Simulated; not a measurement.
## Screening in ZrSiO4 (I4_1/a)

Wanted: ε∞ of ZrSiO4 (I4_1/a) from perturbation theory, a sum over states and the RPA step of G0W0, with cost.

Program: an electronic-structure code. Level of theory: linear response on LDA, plane waves, PAW. Results are calculated unless marked as measured.

### 1. The starting structure

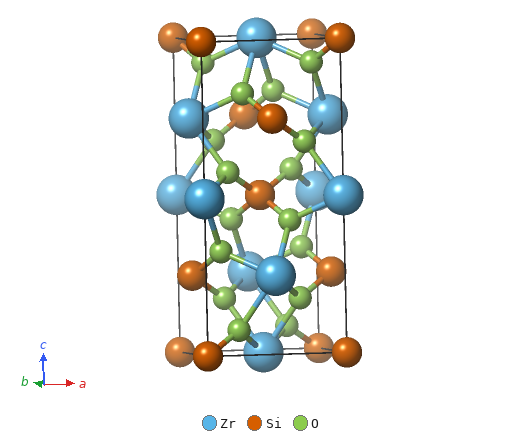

Start, viewed slightly off an axis; zirconium blue, silicon orange, oxygen green. This picture shows the conventional cell, with its axes. Bonds to atoms that aren't drawn are left out. Some periodic images of atoms are drawn too.

Geometry: measured cell, ions relaxed with LDA. The runs that relaxed it are not among those shown.

### 2. Response to a homogeneous field

The response to a uniform field gives ε∞, a yardstick for the screening that GW builds on its mesh.

This step: dielectric response by perturbation theory, LDA, plane waves, PAW; PAW set soft_1.

Input file input.yaml:

```yaml
crystal:
  lattice:
    - [-2.367, 2.367, 5.255]
    - [2.367, -2.367, 5.255]
    - [2.367, 2.367, -5.255]
  atoms:
    - { symbol: Zr, position: [0.5, 0.5, 0.0] }
    - { symbol: Zr, position: [0.25, 0.75, 0.5] }
    - { symbol: Si, position: [0.0, 0.0, 0.0] }
    - { symbol: Si, position: [0.75, 0.25, 0.5] }
    - { symbol: O, position: [0.2361083214, 0.3372749284, 0.418082144] }
    - { symbol: O, position: [0.0872749284, 0.1691927844, 0.601166607] }
    - { symbol: O, position: [0.9191927844, 0.8180261774, 0.581917856] }
    - { symbol: O, position: [0.5680261774, 0.4861083214, 0.398833393] }
    - { symbol: O, position: [0.5138916786, 0.9127250716, 0.081917856] }
    - { symbol: O, position: [0.6627250716, 0.0808072156, 0.898833393] }
    - { symbol: O, position: [0.8308072156, 0.4319738226, 0.918082144] }
    - { symbol: O, position: [0.1819738226, 0.7638916786, 0.101166607] }
kpoints:
  mp_grid: { grid: [6, 6, 6] }
hamiltonian:
  xc: lda
  pseudopotentials: { kind: paw, paw: { folder: soft_1 }, xc_functional: pbe }
scf:
  occupations: { method: fixed }
dielectric: {}
```

Run with:

```sh
$ dft run input.yaml --threads 3 --pin off --max-ram 92160MiB --backend cuda --events-out ev --progress --plain --runs-dir out --devices 1 --max-vram 13GiB
```

Numbers of over 12 decimals in the logs are rounded to 6 here.

What it wrote:

```text
GPUs: using 1 of 1 available (devices: 1).
Engine: dft, x86_64-unknown-linux-gnu
Pseudopotentials: kind: paw
Pseudopotential: Zr, paw, valence charge 12, recommended cutoff 420 eV (normal), soft_1/Zr.paw
Pseudopotential: Si, paw, valence charge 4, recommended cutoff 420 eV (normal), soft_1/Si.paw
Pseudopotential: O, paw, valence charge 6, recommended cutoff 420 eV (normal), soft_1/O.paw
Functional definition: SPW92
  exchange = slater_x
  correlation = pw_c
device memory: the entry about to start is reckoned to put 4.0 GiB on a device that reports 57.3 GiB free (of which the cap on the GPU budget leaves the run 13.0 GiB)
GPU FFT provider: cuFFT
GPU libraries: cuBLAS 13.8.2, cuFFT 12.4.0, cuSOLVER 12.3.4
Crystal: 12 atoms, lattice volume = 117.769 Å³
Basis set: ecut = 420 eV, 2273 PW (Γ), exchange–correlation on 96×96×96 points (8 copies of the dense FFT grid, shifted against one another)
Bands: 52, of which v1, the nominal top of the filled ones, is band 40 counted from 1 (39 counted from 0)
Symmetry: 8 space group operations
k-points: 112 of 216 (irreducible under 1 space group operation, time reversal used)
Non-local potential: Zr, projectors of the file, l = 0: 3, l = 1: 2, l = 2: 2, l = 3: 1
Non-local potential: Si, projectors of the file, l = 0: 2, l = 1: 2, l = 2: 1
Non-local potential: O, projectors of the file, l = 0: 2, l = 1: 2, l = 2: 1
PAW form: soft (Blöchl's): semilocal exchange-correlation on the pseudo side does not see the compensation charge
PAW frozen core: Zr, regenerated for the run's functional, and the local potential with it (the file was generated under x = pbe(κ = 0.804, μ = 0.219515), c = pbe(β = 0.066725))
PAW frozen core: Si, regenerated for the run's functional, and the local potential with it (the file was generated under x = pbe(κ = 0.804, μ = 0.219515), c = pbe(β = 0.066725))
PAW frozen core: O, regenerated for the run's functional, and the local potential with it (the file was generated under x = pbe(κ = 0.804, μ = 0.219515), c = pbe(β = 0.066725))
PAW one-centre angular grid: Zr, 590 points (default); XC on 64 Gauss nodes
PAW one-centre angular grid: Si, 110 points (default); XC on 64 Gauss nodes
PAW one-centre angular grid: O, 110 points (default); XC on 64 Gauss nodes
Initial density: superposition of atomic densities (chi_scale 0.1, normalization cell, long waves kept (reshape's long-wave potential 0.02 eV rms))
Initial wavefunctions: pseudopotential atomic-orbital guess
GPU buffer pool allocated for 110592 grid points (all kernels)
GPU transforms: local potential and band sums: pruned to the plane-wave sphere, on 45×45×45
Functional: x = slater, c = lda
SCF iter   1: F=—  HF=-13835.784469 eV  |F-HF|=—  |Δ(HF+E_count)|=         —  Δρ=8.39e-2  dr2=9.88e0  ethr=3.10e-3  ⟨swp⟩=4.6  Hψ=20237  notcnv=0  defer=1119
preconditioner: auto → Resta (q_TF=auto, 2.558 Å⁻¹)  ε∞=4.4  [insulator: Δε(μ)=3.989 eV  Ē_g=16.149 eV  n_scr=32 (ndim 8)  ℏωp=29.8 eV  f_vac=0.000  ε∞_Penn≈4.4]
SCF iter   2: F=—  HF=-13833.445900 eV  |F-HF|=—  |Δ(HF+E_count)|=    2.34e0  Δρ=3.99e-2  dr2=1.97e0  ethr=3.10e-3  ⟨swp⟩=2.1  Hψ=10369  notcnv=0  defer=1012
SCF iter   3: F=—  HF=-13832.984535 eV  |F-HF|=—  |Δ(HF+E_count)|=   4.61e-1  Δρ=1.49e-2  dr2=2.48e-1  ethr=2.46e-3  ⟨swp⟩=2.3  Hψ=8368  notcnv=0  defer=1040
SCF iter   4: F=—  HF=-13832.933984 eV  |F-HF|=—  |Δ(HF+E_count)|=   5.06e-2  Δρ=4.65e-3  dr2=1.46e-2  ethr=3.10e-4  ⟨swp⟩=2.0  Hψ=8872  notcnv=0  defer=1120
SCF iter   5: F=—  HF=-13832.932793 eV  |F-HF|=—  |Δ(HF+E_count)|=   1.19e-3  Δρ=5.52e-4  dr2=4.63e-4  ethr=1.83e-5  ⟨swp⟩=2.0  Hψ=8205  notcnv=0  defer=1120
SCF iter   6: F=—  HF=-13832.932708 eV  |F-HF|=—  |Δ(HF+E_count)|=   8.53e-5  Δρ=1.61e-4  dr2=3.28e-5  ethr=5.79e-7  ⟨swp⟩=2.0  Hψ=8287  notcnv=0  defer=1109
SCF iter   7: F=—  HF=-13832.932697 eV  |F-HF|=—  |Δ(HF+E_count)|=   1.06e-5  Δρ=2.26e-5  dr2=4.99e-7  ethr=4.10e-8  ⟨swp⟩=2.0  Hψ=8725  notcnv=0  defer=841
SCF iter   8: F=—  HF=-13832.932853 eV  |F-HF|=—  |Δ(HF+E_count)|=   1.56e-4  Δρ=3.22e-6  dr2=9.97e-9  ethr=6.24e-10  ⟨swp⟩=2.4  Hψ=9567  notcnv=0  defer=604
SCF iter   9: F=—  HF=-13832.932853 eV  |F-HF|=—  |Δ(HF+E_count)|=  1.16e-10  Δρ=4.91e-7  dr2=3.01e-10  ethr=1.25e-11  ⟨swp⟩=2.6  Hψ=9743  notcnv=0  defer=604
SCF iter  10: F=-13832.932853 eV  HF=-13832.932853 eV  |F-HF|=0.00e0  |Δ(HF+E_count)|=  4.73e-11  Δρ=5.46e-8  dr2=2.47e-12  ethr=1.00e-12  ⟨swp⟩=12.5  Hψ=26652  notcnv=0
SCF 1 converged in 10 iterations: F = -13832.932853 eV  dr2 = 2.47e-12
  greatest PAW one-centre occupation: 0.994 electrons in one spin orbital (limit 2), on the Zr atom at site 1 (counted from 0), in its partial waves of l = 0
the response reads at least the filled bands of the reference SCF and the lowest empty band at each k-point, and that SCF's band table does not vouch for those bands. The notice of the band table in this run's record says why
device memory: the entry about to start is reckoned to put 1.0 GiB on a device that reports 52.7 GiB free (of which the cap on the GPU budget leaves the run 12.8 GiB)
NSCF: frozen V_eff on 1 k-points
device memory: the entry about to start is reckoned to put 1.0 GiB on a device that reports 52.6 GiB free (of which the cap on the GPU budget leaves the run 12.8 GiB)
NSCF: frozen V_eff on 1 k-points
device memory: the entry about to start is reckoned to put 1.0 GiB on a device that reports 52.6 GiB free (of which the cap on the GPU budget leaves the run 12.8 GiB)
NSCF: frozen V_eff on 1 k-points
device memory: the entry about to start is reckoned to put 1.0 GiB on a device that reports 52.6 GiB free (of which the cap on the GPU budget leaves the run 12.8 GiB)
NSCF: frozen V_eff on 1 k-points
device memory: the entry about to start is reckoned to put 0.1 GiB (of the 0.3 GiB reckoned in all, the device holds 0.2 GiB already) on a device that reports 52.6 GiB free (of which the cap on the GPU budget leaves the run 12.8 GiB)
device memory: the entry about to start is reckoned to put 3.3 GiB (of the 3.5 GiB reckoned in all, the device holds 0.2 GiB already) on a device that reports 52.6 GiB free (of which the cap on the GPU budget leaves the run 12.8 GiB)
DFPT response loops at Γ: preconditioner auto → none (the input reference at scf.mixing.eps_inf says where Resta's filter doesn't serve); β = 0.50; Broyden in place of MSR1
SCF converged after 10 iterations
Free energy (F): -13832.932853 eV
Harris-Foulkes:  -13832.932853 eV  (|F-HF|=0.00e0)
Internal energy: -13832.932853 eV  (E = F + TS)
E sigma→0 (E₀):  -13832.932853 eV
Fermi energy:    9.749333 eV
--- Per-component energies (eV) ---
  E_band       = -146.650159
  E_kinetic    = 2079.863494
  E_local      = -3610.699496  (includes V_loc(G=0)·N_el)
  E_nonlocal   = 631.061327
  E_hartree    = 1252.735020
  E_xc         = -989.866010
  E_vxc        = -1195.250929  (∫ρ·V_xc dr)
  E_paw        = -7904.015713  (= ΣΔE_a)
  E_vpaw       = -557.101242  (= ΣTr[D̂ρ^β])
  E_aug_tail   = 0.006592  (compensation charges beyond the density's cutoff)
  E_ewald      = -5293.702901
  E_core_change = 1.684834  (= ΣΔE_core)
  E_smearing   = -0.000000  (= −TS)
  E_closure    = -0.000000  (closes the sum)
  Σ components = -13832.932853   (vs F -13832.932853, Δ=0.00e0)
--- Band table (eV; the first three rows and the last of 112) ---
  k-point 0: bands = [... 36 lower, 8.9069, 9.3545, 9.7493, 9.7493, 14.0488, 14.6659, 15.6025, 15.6502, ... 8 higher]
  k-point 1: bands = [... 36 lower, 8.8808, 9.2794, 9.3912, 9.4974, 14.0958, 14.5615, 15.3338, 15.3782, ... 8 higher]
  k-point 2: bands = [... 36 lower, 8.7911, 9.0566, 9.1456, 9.2565, 14.0688, 14.1710, 14.9028, 15.2142, ... 8 higher]
  k-point 111: bands = [... 36 lower, 8.9864, 8.9864, 9.6264, 9.6264, 14.2739, 14.2739, 15.5236, 15.5236, ... 8 higher]
--- Dielectric response (ions clamped): 2 representative field directions + reference, on 112 of 216 k-points (Σ response iterations 17) ---
  k mesh reduced under 1 symmetry operation, with k and −k counted as one. Each operation leaves every solved perturbation unchanged. A smaller set is not considered because the run solves the response to a homogeneous field
  ε∞ (high-frequency dielectric tensor):
        4.597301    -0.000001    -0.000000
        0.000001     4.597301     0.000000
        0.000000    -0.000000     4.529734
  Born effective charges Z* (e; rows j = field, columns β = displacement):
    site 0:
         5.04238    0.14201   -0.00000
        -0.14201    5.04238    0.00000
         0.00000    0.00000    5.12074
    site 1:
         5.04238    0.14201   -0.00000
        -0.14201    5.04238    0.00000
         0.00000    0.00000    5.12074
    site 2:
         4.29592   -0.09746   -0.00000
         0.09746    4.29592   -0.00000
         0.00000    0.00000    3.37774
    site 3:
         4.29592   -0.09746   -0.00000
         0.09746    4.29592   -0.00000
         0.00000    0.00000    3.37774
    site 4:
        -2.32597   -0.58260   -0.40998
        -0.56033   -2.34318    0.37098
        -0.31483    0.22509   -2.12462
    site 5:
        -2.34318    0.56033   -0.37098
         0.58260   -2.32597   -0.40998
        -0.22509   -0.31483   -2.12462
    site 6:
        -2.32597   -0.58260    0.40998
        -0.56033   -2.34318   -0.37098
         0.31483   -0.22509   -2.12462
    site 7:
        -2.34318    0.56033    0.37098
         0.58260   -2.32597    0.40998
         0.22509    0.31483   -2.12462
    site 8:
        -2.32597   -0.58260   -0.40998
        -0.56033   -2.34318    0.37098
        -0.31483    0.22509   -2.12462
    site 9:
        -2.34318    0.56033   -0.37098
         0.58260   -2.32597   -0.40998
        -0.22509   -0.31483   -2.12462
    site 10:
        -2.32597   -0.58260    0.40998
        -0.56033   -2.34318   -0.37098
         0.31483   -0.22509   -2.12462
    site 11:
        -2.34318    0.56033    0.37098
         0.58260   -2.32597    0.40998
         0.22509    0.31483   -2.12462
  Z* charge neutrality: 8.493e-5 e pre-enforcement
  k-mesh period / interband length: 28.4 Å / 1.27 Å = 22.36 at k = (0.0000, 0.0000, 0.0000), direct gap 4.299 eV — 14 or more, which is no proof of convergence
```

Run time: 67 s. Hardware: 1 × NVIDIA H100 80GB HBM3 (shared by 6 runs) with 3 threads of AMD EPYC 7R13 (Zen 3), shared host; peak memory 2.7 GiB.

One over ε∞ averages 0.22, near the quarter of exact exchange in PBE0.

High-frequency dielectric tensor:

```
4.60 0.00 0.00
0.00 4.60 0.00
0.00 0.00 4.53
```

Born effective charge (e), principal values of the symmetric part by kind of site:

| atom | atoms with these values | low | middle | high | mean |
| --- | --- | --- | --- | --- | --- |
| Zr1 | 2 | 5.04 | 5.04 | 5.12 | 5.07 |
| Si3 | 2 | 3.38 | 4.30 | 4.30 | 3.99 |
| O5 | 8 | -2.91 | -2.44 | -1.44 | -2.26 |

In full for Si3:

```
 4.30 -0.10  0.00
 0.10  4.30  0.00
 0.00  0.00  3.38
```

### 3. Independent-particle spectrum

The independent-particle spectrum shows where the oscillator strength lies, before excitons and local fields.

This step: independent-particle optics on LDA, plane waves, PAW; PAW set soft_1.

Edit input.yaml of step 2 so:

```diff
@@ -19,3 +19,3 @@
 kpoints:
-  mp_grid: { grid: [6, 6, 6] }
+  mp_grid: { grid: [8, 8, 8] }
 hamiltonian:
@@ -25,2 +25,4 @@
   occupations: { method: fixed }
-dielectric: {}
+  n_extra_bands: 80
+output:
+  optics: { e_range: [0, 25], de: 0.1, sigma: 0.2 }
```

What it wrote:

```text
[...]
GPUs: using 1 of 1 available (devices: 1).
[...]
GPU FFT provider: cuFFT
GPU libraries: cuBLAS 13.8.2, cuFFT 12.4.0, cuSOLVER 12.3.4
Crystal: 12 atoms, lattice volume = 117.769 Å³
Basis set: ecut = 420 eV, 2273 PW (Γ)
Bands: 120, of which v1, the nominal top of the filled ones, is band 40 counted from 1 (39 counted from 0)
Symmetry: 8 space group operations
[...]
k-points: 78 of 512
[...]
GPU buffer pool allocated for 91125 grid points (all kernels)
[...]
SCF iter   1: F=—  HF=-13835.785411 eV  |F-HF|=—  |Δ(HF+E_count)|=         —  Δρ=8.37e-2  dr2=9.85e0  ethr=3.10e-3  ⟨swp⟩=4.0  Hψ=33046  notcnv=0  defer=5674
[...]
SCF iter  10: F=-13832.932859 eV  HF=-13832.932859 eV  |F-HF|=0.00e0  |Δ(HF+E_count)|=  6.37e-11  Δρ=1.50e-8  dr2=1.63e-13  ethr=1.00e-12  ⟨swp⟩=12.8  Hψ=69930  notcnv=0
SCF 1 converged in 10 iterations: F = -13832.932859 eV  dr2 = 1.63e-13
[...]
Optics k sum: 0 of 78 k-points
Optics k sum: 4 of 78 k-points
[...]
Optics k sum: 78 of 78 k-points
[...]
SCF converged after 10 iterations
Free energy (F): -13832.932859 eV
[...]
Internal energy: -13832.932859 eV  (E = F + TS)
E sigma→0 (E₀):  -13832.932859 eV
Fermi energy:    9.749332 eV
[...]
--- Band table (eV; the first three rows and the last of 78) ---
  k-point 0: bands = [... 36 lower, 8.9069, 9.3545, 9.7493, 9.7493, 14.0488, 14.6659, 15.6025, 15.6502, ... 76 higher]
  k-point 1: bands = [... 36 lower, 8.9001, 9.3077, 9.5314, 9.6027, 14.0842, 14.6200, 15.4376, 15.4438, ... 76 higher]
  k-point 2: bands = [... 36 lower, 8.7610, 9.1253, 9.2407, 9.2693, 14.0950, 14.3670, 15.0894, 15.2975, ... 76 higher]
  k-point 77: bands = [... 36 lower, 8.9864, 8.9864, 9.6264, 9.6264, 14.2739, 14.2739, 15.5236, 15.5236, ... 76 higher]
```

The job ended after 84 s (1 × NVIDIA H100 80GB HBM3 (shared by 6 runs) with 3 threads; peak memory 3.9 GiB).

This step gave:

```
ε∞ without local fields (xx, yy, zz)                                   : 4.798, 4.798, 4.681
electrons in the f-sum (xx, yy, zz)                                    : 57.23, 57.23, 56.40
bands in the explicit sum (the static value is completed to all bands) : 120
```

The sum gives ε∞ = 4.80 and 4.68 without local fields.

The ε₂ has structure finer than the step of the table below, so its rows give means over 1 eV, whole bins alone (the curve runs from 0 to 25 eV). Peaks (eV: height): xx=yy 4.6: 2.45, 8.9: 7.87; zz 6.9: 8.37, 8.9: 7.06, 12.2: 3.96.

Independent particles, no local fields, Gaussian width 0.2 eV. The ε₂ by photon energy; means over each step:

| photon energy (eV) | xx=yy | zz |
| --- | --- | --- |
| 3 | 0 | 0 |
| 4 | 0.413 | 0.0718 |
| 5 | 1.92 | 0.945 |
| 6 | 3.41 | 2.62 |
| 7 | 4.76 | 7.06 |
| 8 | 5.59 | 5.85 |
| 9 | 6.95 | 6.50 |
| 10 | 4.64 | 4.50 |
| 11 | 3.14 | 2.92 |
| 12 | 2.99 | 3.51 |
| 13 | 2.91 | 2.34 |
| 14 | 3.05 | 1.78 |
| 15 | 2.14 | 1.95 |
| 16 | 1.86 | 1.71 |
| 17 | 1.92 | 2.11 |
| 18 | 1.59 | 2.00 |
| 19 | 1.43 | 1.98 |
| 20 | 1.30 | 1.61 |
| 21 | 1.68 | 1.71 |
| 22 | 1.59 | 1.64 |
| 23 | 1.54 | 1.34 |
| 24 | 1.16 | 1.05 |

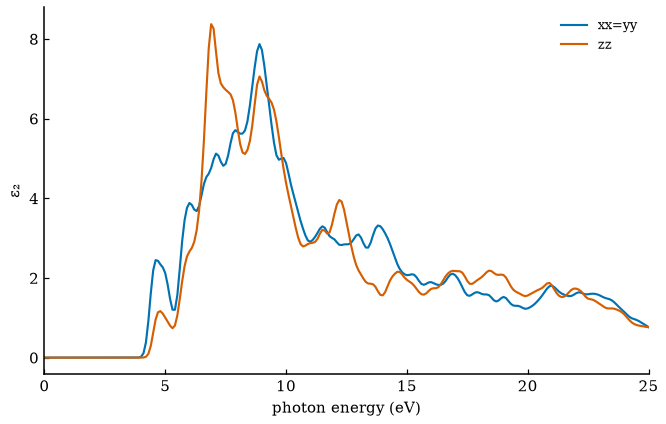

ε₂, plotted against photon energy.

The loss function has structure finer than the step of the table below, so its rows give means over 2 eV, whole bins alone (the curve runs from 0 to 25 eV). Peaks (eV: height): xx=yy 19.4: 0.702; zz 13.9: 0.582.

Independent particles, no local fields, Gaussian width 0.2 eV. Table of loss function by photon energy; means over each step:

| photon energy (eV) | xx=yy | zz |
| --- | --- | --- |
| 2 | 0 | 0 |
| 4 | 0.0162 | 0.00668 |
| 6 | 0.0578 | 0.0359 |
| 8 | 0.104 | 0.123 |
| 10 | 0.225 | 0.237 |
| 12 | 0.311 | 0.303 |
| 14 | 0.355 | 0.487 |
| 16 | 0.499 | 0.451 |
| 18 | 0.601 | 0.445 |
| 20 | 0.603 | 0.556 |
| 22 | 0.593 | 0.630 |
| 24 | 0.893 | 0.991 |

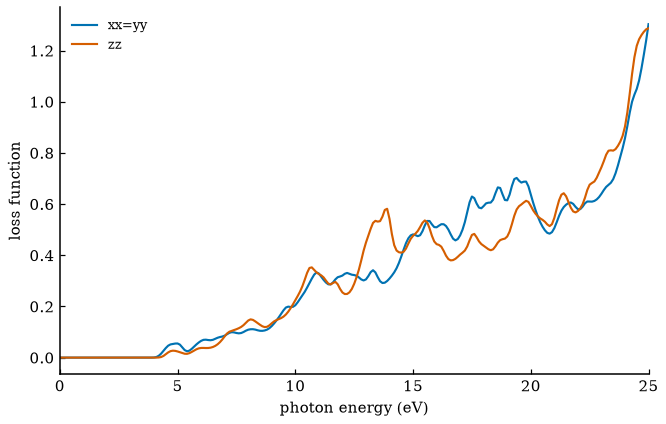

Loss function against photon energy.

### 4. RPA screening from the G0W0 run

Now the one-shot GW correction: screening in the RPA, then the self-energy of the levels asked for. This step takes PAW set soft_1 files.

This step: G0W0 on LDA, plane waves, PAW; PAW set soft_1.

Edit input.yaml of step 3 so:

```diff
@@ -19,3 +19,3 @@
 kpoints:
-  mp_grid: { grid: [8, 8, 8] }
+  mp_grid: { grid: [4, 4, 4] }
 hamiltonian:
@@ -25,4 +25,7 @@
   occupations: { method: fixed }
-  n_extra_bands: 80
-output:
-  optics: { e_range: [0, 25], de: 0.1, sigma: 0.2 }
+gw:
+  n_empty_bands: 645
+  ecut_chi: 180.0
+  qp_bands: [v4, c4]
+  qp_kpoints: band_edges
+  screening: { model: contour_deformation }
```

What it wrote:

```text
GPUs: using 1 of 1 available (devices: 1).
[...]
GPU FFT provider: cuFFT
GPU libraries: cuBLAS 13.8.2, cuFFT 12.4.0, cuSOLVER 12.3.4
Crystal: 12 atoms, lattice volume = 117.769 Å³
Basis set: ecut = 420 eV, 2273 PW (Γ)
Bands: 52, of which v1, the nominal top of the filled ones, is band 40 counted from 1 (39 counted from 0)
Symmetry: 8 space group operations
[...]
k-points: 14 of 64
[...]
0    44     15.6502   -12.4244    -5.3497   -19.1456  0.7932    17.0451    17.0215  root
[...]
13    41     14.2739   -11.3737    -5.5764   -18.3245  0.7955    15.6723    15.6483  root
    13    42     14.2739   -11.3737    -5.5764   -18.3245  0.7955    15.6723    15.6483  root
    13    43     15.5236   -12.7292    -5.4971   -19.6351  0.7910    16.9578    16.9323  root
    13    44     15.5236   -12.7292    -5.4971   -19.6351  0.7910    16.9578    16.9323  root
[key lines of the parts left out:]
SCF converged after 8 iterations
Free energy (F): -13832.932732 eV
Fermi energy:    9.749358 eV
```

Run time: 68 s. Hardware: 1 × NVIDIA H100 80GB HBM3 (shared by 6 runs) with 3 threads; peak memory 2.4 GiB.

This step gave:

| Quantity | Value |
| --- | --- |
| bands summed | 685 |
| RPA ε∞ on this mesh (eigenvalues) | 4.391, 4.454, 4.454 |
| plane waves in the screening matrix | 631 |
| G0W0 gap on the mesh | 6.351 eV |
| k of the valence top | 0, 0, 0 |
| k of the conduction bottom | 0, 0.25, -0.5 |
| starting gap on the mesh | 4.231 eV |
| least direct G0W0 gap on the computed points | 6.445 eV |

The gap on the mesh goes from 4.23 eV to 6.35 eV, a correction of +2.12 eV. Between the two edge states, bare exchange in place of the xc potential would open the gap by 12.05 eV, and correlation takes back 9.93 eV.

Mean over the mesh in bins of 0.25 1/Å. Table of static inverse dielectric function, diagonal by length of q+G:

| length of q+G (Å⁻¹) | static inverse dielectric function, diagonal |
| --- | --- |
| 0.35 | 0.245 |
| 0.78 | 0.315 |
| 1.27 | 0.423 |
| 1.76 | 0.533 |
| 2.26 | 0.634 |
| 2.75 | 0.718 |
| 3.26 | 0.786 |
| 3.76 | 0.835 |
| 4.26 | 0.871 |
| 4.75 | 0.900 |
| 5.25 | 0.924 |
| 5.75 | 0.944 |
| 6.25 | 0.961 |
| 6.75 | 0.973 |

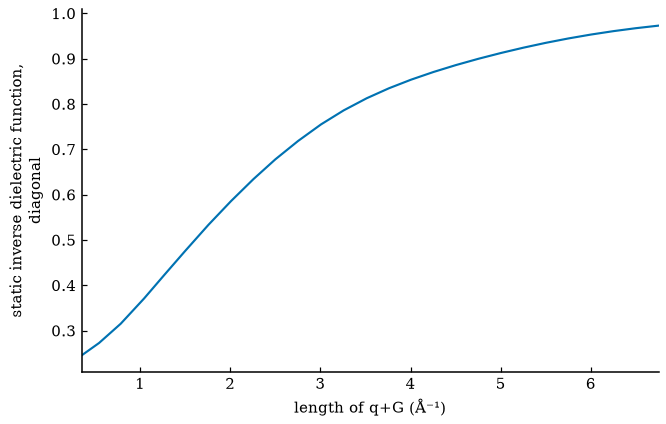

Static inverse dielectric function, diagonal against length of q+G.

### 5. The values together

Times are wall times on 1 × NVIDIA H100 80GB HBM3 (shared by 6 runs) with 3 threads of AMD EPYC 7R13 (Zen 3), shared host, good to a factor of about two.

| method | mesh | ε∞, low | middle | high | mean | time |
| --- | --- | --- | --- | --- | --- | --- |
| perturbation theory (local fields and xc kernel) | 6×6×6 | 4.53 | 4.60 | 4.60 | 4.57 | 67 s |
| sum over states (no local fields) | 8×8×8 | 4.68 | 4.80 | 4.80 | 4.76 | 84 s |
| RPA with local fields, on the GW mesh | 4×4×4 | 4.39 | 4.45 | 4.45 | 4.43 | 68 s |

### 6. Outcome

```json
{
 "perturbation theory (local fields and xc kernel)": "4.53, 4.60, 4.60",
 "sum over states (no local fields)": "4.68, 4.80, 4.80",
 "RPA with local fields, on the GW mesh": "4.39, 4.45, 4.45"
}
```

**Reading.** Mean Born effective charge: Zr1 5.07, Si3 3.99, O5 -2.26 e. Distinct peaks of the ε₂ (xx=yy) stand at 4.6 and 8.9 eV; the one at 8.9 eV is strongest. The loss function (xx=yy) has a distinct peak at 19.4 eV. The sum without local fields gives 4.76 in the mean against 4.57 by perturbation theory; local fields lower ε∞ and the xc kernel gives part of it back, though the sum also carries the error of its own mesh. The RPA values on the 4×4×4 mesh average 0.97 times those of perturbation theory (means 4.43 and 4.57). Without the xc kernel RPA should lie a little lower, as the mean does. LDA usually puts the gap too low, which tends to raise ε∞. Ions are clamped, so the lattice part of the static constant is not in these numbers.

[Paths, hosts, dates, memory and timing lines, banners, echoed tables and standing remarks are left out of the program output.]

[Logs are printed without paths, hosts, clocks, repeated set-up lines and the standing remarks that a program may print on its own settings, such as how far it seeks lower states.]

[Runs of the session that timed out or met a known fault of the program may be left out.]

[Cells called generated may have been cut or substituted from an entry of the Crystallography Open Database or the Materials Project.]

[Hosts, paths, dates, database ids (printed as entryN), source tags and the programs' standing remarks are cut or masked in the printed files.]
